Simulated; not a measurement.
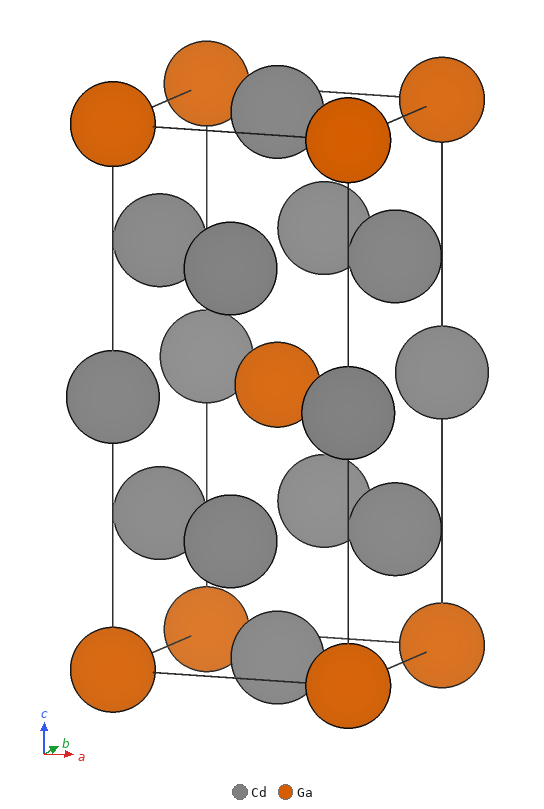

Shown here is a spheres-only view of the crystal, taken slightly off an axis. The conventional unit cell is drawn as a box. Cell: a = 4.206 Å, b = 4.206 Å, c = 9.198 Å, α = 90.00°, β = 90.00°, γ = 90.00°.

Describe the arrangement of the atoms.

This is Cd3Ga. The structure has I4/mmm (No. 139) symmetry and a body-centred tetragonal lattice. One cell contains 6 Cd, 2 Ga, 8 atoms in all. Each Cd has eight Cd and four Ga in a cuboctahedral arrangement (about 3.0 to 3.1 Å to Cd, 3.0 to 3.1 Å to Ga). The neighbours of Ga are twelve Cd in a cuboctahedral arrangement at about 3.0 to 3.1 Å.

Its origin is a structure listed in the Materials Project. The cell was then strained or its atoms displaced on purpose. It was set up as input for a calculation with the program.

Timing: the r2SCAN single point behind this (4 atoms in its input) was stopped at its time limit after 69 s of wall time on one thread (processor not recorded). The program was a development build.
